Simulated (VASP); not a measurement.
# Where the states of ZrS₂ lie

ZrS₂ (space group P3̄m1, No. 164); a = 3.693 Å and c = 6.061 Å. Calculated in VASP with the r²SCAN functional (9 × 9 × 5 k-points). The cell was relaxed with r²SCAN. Zero is the top of the valence band.

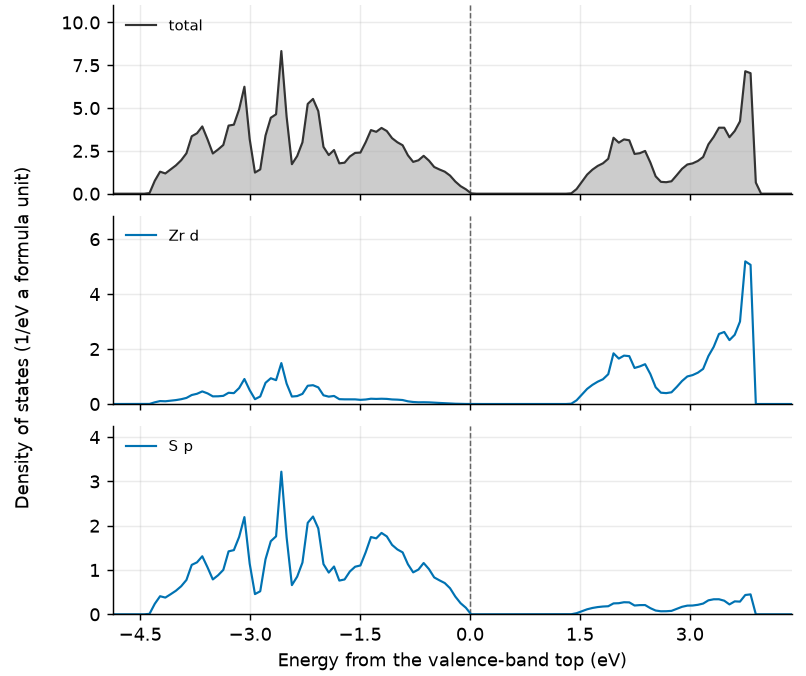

**How wide is the gap?** 1.39 eV on this mesh, 1.35 eV along a band path.

**Which orbitals make up the uppermost eV of the valence band?** Mainly S p (about 50 %).

**What makes up the first eV above the gap?** Mostly Zr d (about 55 %).

r²SCAN as a rule gives too small a gap, so the measured one is probably larger. The curves by orbital and the shares of the total count only what lies inside spheres round the atoms; the rest lies between them.

Run time: 2 min on 2 MPI ranks of AMD EPYC 7R43 (Zen 3), shared host (VASP, SCF and DOS, r2SCAN, ZrS2, 3 atoms, k-mesh 9×9×5, cutoff 400 eV).
